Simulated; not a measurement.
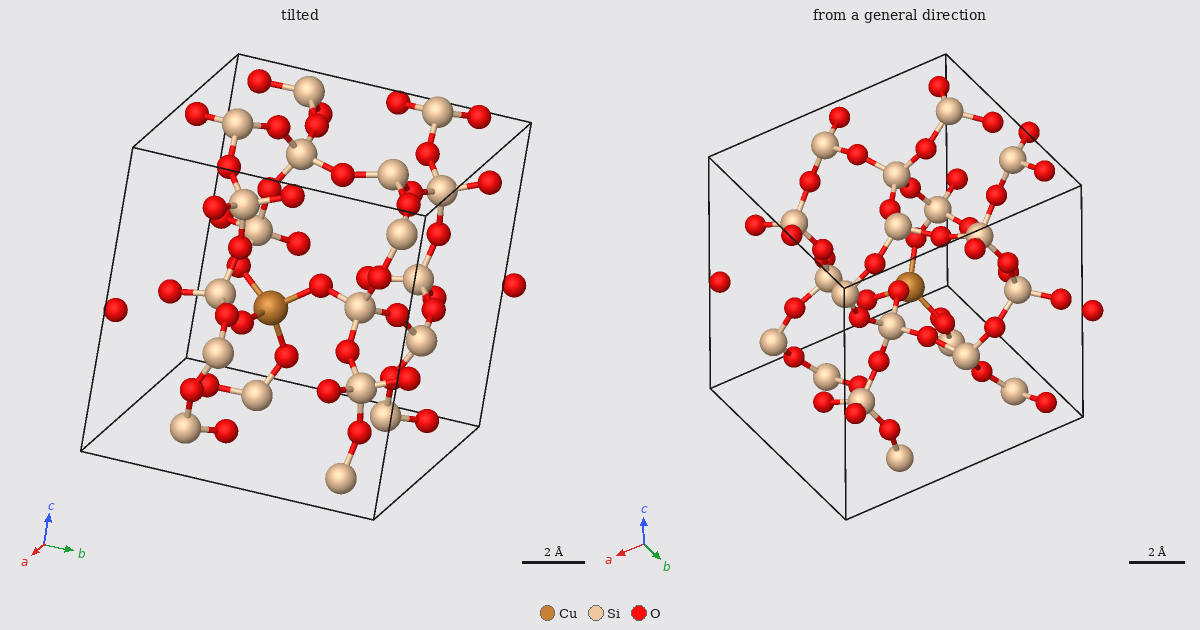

An orthographic ball-and-stick view of the structure, slightly off an axis and from a general direction. The supercell is drawn as a box. The host is SiO$_{2}$, in a cell of 48 sites, and the cell carries a charge of -1.

Q: What kind of defect was put in?

A: Copper on a silicon site (a substitutional impurity). It is bonded to four O in a distorted tetrahedral arrangement at about 1.9 Å.

The calculation: unnamed code, DFT PBE, scalar-relativistic, plane waves, PAW, with a kinetic-energy cutoff of 420 eV, 2×2×2 k-mesh, Gaussian smearing of 0.01 eV, collinear spins.

Q: Does the calculation give a net moment?

A: Yes, a net moment of 2.0 μB per cell in this solution.

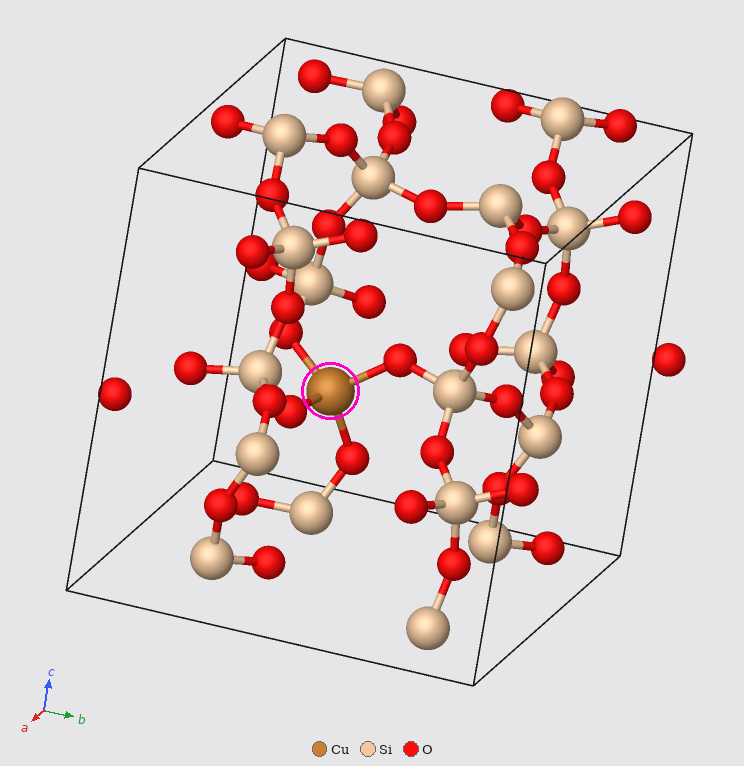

The same cell with a ring at the defect's site.

The atoms were relaxed in the host's cell with DFT PBE, scalar-relativistic, plane waves, PAW.

The PBE relaxation behind this (48 atoms in its input) took 11 min of wall time on 4 threads of Intel Xeon at 2.5 GHz (Skylake/Cascade Lake), with a peak memory of 2.9 GiB. The machine was shared, and the program was a development build.
